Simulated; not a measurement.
# Magnetic order in a calculation of FeBr₃

FeBr₃, trigonal, space group R3̄ (No. 148). Collinear spins, PBEsol+U. Red arrows stand for moments up, blue ones for moments down; the arrows' direction in space is only a way to draw them. Other atoms are drawn small. Thin lines mark a cell that repeats in the calculation.

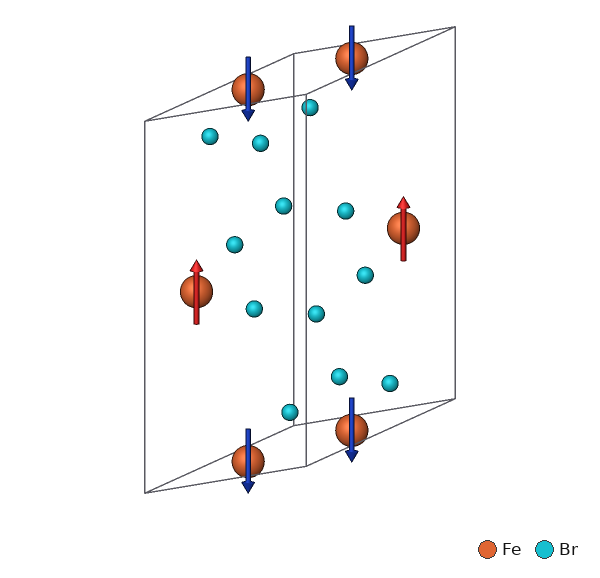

The Fe atoms carry 3.90 μB each, as the program attributes them to the atoms. Weaker moments, up to 0.22 μB on Br, have no arrow. Counted once each, as many moments point up as down, so the order is antiferromagnetic; the picture shows some atoms more than once. Seen from any one Fe atom, all three Fe at 3.74 Å are parallel; the one Fe at 6.30 Å is antiparallel; all six Fe at 6.48 Å are parallel. Whether this order is the lowest in energy takes runs of other orders to tell.

Cost of the run (SCF, PBEsol+U, spin-polarised, FeBr3, 16 atoms, k-mesh 2×4×4, cutoff 420 eV): 23 s of wall time on 4 threads of Arm Neoverse V2, shared host.
